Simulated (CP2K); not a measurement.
# SVWN5/def2-TZVPP run of CH3Cl (chloromethane)

Aim: the energy change on altering one bond length of CH3Cl (chloromethane) at SVWN5/def2-TZVPP, from 2 runs. 

The results are computed with CP2K 2026.2.

2 further runs of the same task are left out: 1 that didn't finish, 1 set aside as unsound or not needed.

**Experimental background.**

From NIST CCCBDB, for the gas: dipole moment 1.87 D.

The runs below are set against these values where they give the same quantity.

## Step 1: The molecule

The species is CH3Cl (5 atoms), meant as a singlet with charge 0. SMILES: `CCl`. The coordinates come from a PBE0-D4/def2-TZVP relaxation.

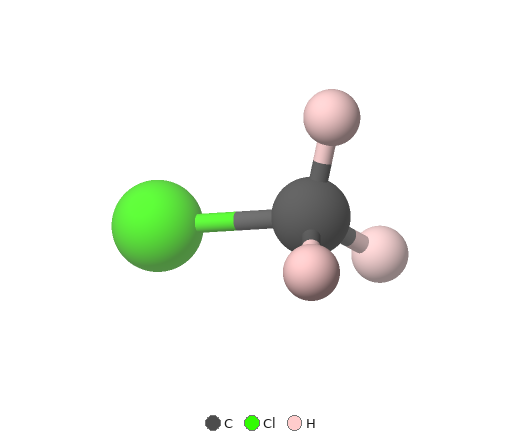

Viewed from a chosen angle; carbon dark grey, chlorine green, hydrogen pink.

## Step 2: The energy at SVWN5/def2-TZVPP

Input file molecule.xyz:

```xyz
5

C     -0.120900     0.010000     0.051300
Cl     1.469400    -0.290800    -0.672500
H     -0.284800    -0.715400     0.844700
H     -0.880000    -0.097100    -0.720100
H     -0.133800     1.019700     0.455100
```

Input file run.inp:

```
&GLOBAL
    PROJECT run
    RUN_TYPE ENERGY
    PRINT_LEVEL MEDIUM
&END GLOBAL

&FORCE_EVAL
    METHOD QS
    &DFT
        BASIS_SET_FILE_NAME ./def2_tzvpp.basis
        POTENTIAL_FILE_NAME POTENTIAL
        &QS
            METHOD GAPW
            EPS_DEFAULT 1.0E-10
        &END QS
        &MGRID
            CUTOFF 280
            REL_CUTOFF 50
            NGRIDS 4
        &END MGRID
        &POISSON
            PERIODIC NONE
            POISSON_SOLVER MULTIPOLE
        &END POISSON
        &SCF
            SCF_GUESS ATOMIC
            EPS_SCF 1.0E-07
            MAX_SCF 100
            ADDED_MOS 5
            &DIAGONALIZATION
                ALGORITHM STANDARD
            &END DIAGONALIZATION
            &MIXING
                METHOD PULAY_MIXING
                ALPHA 0.2
                NBUFFER 4
            &END MIXING
        &END SCF
        &XC
            &XC_FUNCTIONAL
                &LDA_X
                &END LDA_X
                &LDA_C_VWN
                &END LDA_C_VWN
            &END XC_FUNCTIONAL
        &END XC
        &PRINT
            &MOMENTS
                PERIODIC F
                REFERENCE COM
                MAX_MOMENT 1
            &END MOMENTS
            &MO ON
                ENERGIES T
                OCCUPATION_NUMBERS T
                NDIGITS 6
                &EACH
                    QS_SCF 0
                &END EACH
                ADD_LAST NUMERIC
            &END MO
            &LOWDIN ON
            &END LOWDIN
            &HIRSHFELD OFF
            &END HIRSHFELD
        &END PRINT
    &END DFT
    &SUBSYS
        &CELL
            ABC 9.3 8.7 8.6
            PERIODIC NONE
        &END CELL
        &TOPOLOGY
            COORD_FILE_NAME molecule.xyz
            COORD_FILE_FORMAT XYZ
            &CENTER_COORDINATES
            &END CENTER_COORDINATES
        &END TOPOLOGY
        &KIND C
            BASIS_SET def2-TZVPP
            POTENTIAL ALL
            LEBEDEV_GRID 194
            RADIAL_GRID 100
        &END KIND
        &KIND Cl
            BASIS_SET def2-TZVPP
            POTENTIAL ALL
            LEBEDEV_GRID 194
            RADIAL_GRID 100
        &END KIND
        &KIND H
            BASIS_SET def2-TZVPP
            POTENTIAL ALL
            LEBEDEV_GRID 194
            RADIAL_GRID 100
        &END KIND
    &END SUBSYS
&END FORCE_EVAL
```

Command:

```console
$ OMP_NUM_THREADS=1 cp2k.psmp run.inp > run.out
```

The program printed, cut to the lines that bear on the results:

```text
CP2K| version string:                                       CP2K version 2026.2
[...]
 GLOBAL| Method name                                                        CP2K
[...]
 GLOBAL| Run type                                                         ENERGY
[...]
 DFT| Spin restricted Kohn-Sham (RKS) calculation                            RKS
 DFT| Multiplicity                                                             1
[...]
 DFT| Charge                                                                   0
[...]
 FUNCTIONAL| LDA_X:
[...]
 FUNCTIONAL| LDA_C_VWN:
[...]
 QS| Method:                                                                GAPW
[...]
 QS| Density cutoff [a.u.]:                                                140.0
[...]
 QS| Relative density cutoff [a.u.]:                                        25.0
[...]
                             - Atoms:                                          5
[...]
                             - Spherical basis functions:                    115
[...]
 Number of electrons:                                                         26
[...]
     1 NoMix/Diag. 0.20E+00    0.4     0.27809259      -498.3869300752 -4.98E+02
[...]
    30 Pulay/Diag. 0.20E+00    0.5     0.00000007      -498.2650782932  7.31E-08
  *** SCF run converged in    30 steps ***
[...]
  Overlap energy of the core charge distribution:               0.00000282259258
  Self energy of the core charge distribution:               -232.18659489236862
  Core Hamiltonian energy:                                   -271.37367320081466
  Hartree energy:                                              62.79416251235538
  Exchange-correlation energy:                                 -7.83601698890227
[...]
                     Mulliken Population Analysis
 #  Atom  Element  Kind  Atomic population                           Net charge
       1     C        1          6.397213                             -0.397213
       2     Cl       2         17.144468                             -0.144468
       3     H        3          0.819466                              0.180534
       4     H        3          0.819614                              0.180386
       5     H        3          0.819238                              0.180762
 # Total charge                             26.000000                  0.000000
[...]
  Dipole moment [Debye]
    X= -0.1690947E+01 Y=  0.3232452E+00 Z=  0.7744889E+00  Total=      1.8877559
 ENERGY| Total FORCE_EVAL ( QS ) energy [hartree]           -498.265078293211786
[...]
```

Run time: 16 s. Hardware: 1 thread of Arm Neoverse V1, shared host; peak memory 0.54 GiB.

## Step 3: The distorted shape at the same level

Input file molecule.inp:

```
&GLOBAL
  PROJECT molecule
  RUN_TYPE ENERGY
  PRINT_LEVEL MEDIUM
&END GLOBAL
&FORCE_EVAL
  METHOD QS
  &DFT
    BASIS_SET_FILE_NAME ./def2_tzvpp.basis
    POTENTIAL_FILE_NAME POTENTIAL
    &QS
      METHOD GAPW
      EPS_DEFAULT 1.0E-10
    &END QS
    &MGRID
      CUTOFF 280
      REL_CUTOFF 50
      NGRIDS 4
    &END MGRID
    &POISSON
      PERIODIC NONE
      POISSON_SOLVER MULTIPOLE
    &END POISSON
    &SCF
      SCF_GUESS ATOMIC
      EPS_SCF 1.0E-07
      MAX_SCF 150
      ADDED_MOS 5
      &DIAGONALIZATION
        ALGORITHM STANDARD
      &END DIAGONALIZATION
      &MIXING
        METHOD PULAY_MIXING
        ALPHA 0.2
        NBUFFER 8
      &END MIXING
    &END SCF
    &XC
      &XC_FUNCTIONAL
        &LDA_X
        &END LDA_X
        &LDA_C_VWN
        &END LDA_C_VWN
      &END XC_FUNCTIONAL
    &END XC
    &PRINT
      &MOMENTS
        PERIODIC F
        REFERENCE COM
        MAX_MOMENT 1
      &END MOMENTS
      &MO ON
        ENERGIES T
        OCCUPATION_NUMBERS T
        NDIGITS 6
        &EACH
          QS_SCF 0
        &END EACH
        ADD_LAST NUMERIC
      &END MO
      &LOWDIN ON
      &END LOWDIN
      &HIRSHFELD OFF
      &END HIRSHFELD
    &END PRINT
  &END DFT
  &SUBSYS
    &CELL
      ABC 9.3 9.1 9
      PERIODIC NONE
    &END CELL
    &COORD
      C     -0.038947     0.372715    -0.345416
      Cl     1.551353     0.071915    -1.069216
      H     -0.284800    -0.715400     0.844700
      H     -0.798047     0.265615    -1.116816
      H     -0.051847     1.382415     0.058384
    &END COORD
    &TOPOLOGY
      &CENTER_COORDINATES
      &END CENTER_COORDINATES
    &END TOPOLOGY
    &KIND C
      BASIS_SET def2-TZVPP
      POTENTIAL ALL
      LEBEDEV_GRID 194
      RADIAL_GRID 100
    &END KIND
    &KIND Cl
      BASIS_SET def2-TZVPP
      POTENTIAL ALL
      LEBEDEV_GRID 194
      RADIAL_GRID 100
    &END KIND
    &KIND H
      BASIS_SET def2-TZVPP
      POTENTIAL ALL
      LEBEDEV_GRID 194
      RADIAL_GRID 100
    &END KIND
  &END SUBSYS
&END FORCE_EVAL
```

Command:

```console
$ OMP_NUM_THREADS=1 cp2k.psmp -i molecule.inp > molecule.out 2>&1
```

The program printed, cut to the lines that bear on the results:

```text
CP2K| version string:                                       CP2K version 2026.2
[...]
 GLOBAL| Method name                                                        CP2K
[...]
 GLOBAL| Run type                                                         ENERGY
[...]
 DFT| Spin restricted Kohn-Sham (RKS) calculation                            RKS
 DFT| Multiplicity                                                             1
[...]
 DFT| Charge                                                                   0
[...]
 FUNCTIONAL| LDA_X:
[...]
 FUNCTIONAL| LDA_C_VWN:
[...]
 QS| Method:                                                                GAPW
[...]
 QS| Density cutoff [a.u.]:                                                140.0
[...]
 QS| Relative density cutoff [a.u.]:                                        25.0
[...]
                             - Atoms:                                          5
[...]
                             - Spherical basis functions:                    115
[...]
 Number of electrons:                                                         26
[...]
     1 NoMix/Diag. 0.20E+00    0.5     0.24424784      -498.2523275825 -4.98E+02
[...]
    32 Pulay/Diag. 0.20E+00    0.5     0.00000007      -498.1951938025 -4.54E-08
  *** SCF run converged in    32 steps ***
[...]
  Overlap energy of the core charge distribution:               0.00000188527098
  Self energy of the core charge distribution:               -232.18659489236862
  Core Hamiltonian energy:                                   -271.68762927155467
  Hartree energy:                                              63.08014675596185
  Exchange-correlation energy:                                 -7.70922435214796
[...]
                     Mulliken Population Analysis
 #  Atom  Element  Kind  Atomic population                           Net charge
       1     C        1          6.376239                             -0.376239
       2     Cl       2         17.105834                             -0.105834
       3     H        3          0.921557                              0.078443
       4     H        3          0.798200                              0.201800
       5     H        3          0.798170                              0.201830
 # Total charge                             26.000000                  0.000000
[...]
 ENERGY| Total FORCE_EVAL ( QS ) energy [hartree]           -498.195193802484084
[...]
```

Wall time 18 s (1 thread of Arm Neoverse V1, shared host); peak memory 0.7 GiB.

## Step 4: Summary of results

At SVWN5/def2-TZVPP:

```
                                                         quantity          value
                                        first shape: total energy  -498.26508 Eh
                                       first shape: dipole moment         1.89 D
                                         first shape: HOMO energy       -7.07 eV
                                         first shape: LUMO energy       -0.40 eV
                                       first shape: HOMO–LUMO gap        6.68 eV
                                    distorted shape: total energy  -498.19519 Eh
                                   distorted shape: dipole moment         1.53 D
                                     distorted shape: HOMO energy       -6.93 eV
                                     distorted shape: LUMO energy       -1.83 eV
                                   distorted shape: HOMO–LUMO gap        5.09 eV
energy change with the C1–H3 bond stretched from 1.087 to 1.631 Å       1.902 eV
```

What this shows: With the C1–H3 bond stretched from 1.087 to 1.631 Å the energy rises by 1.90 eV (183 kJ/mol). The first shape isn't relaxed at this level, so the change isn't measured from a minimum. The measured dipole moment is 1.87 D (NIST CCCBDB); the computed value is 0.02 D (0.9 %) too high.
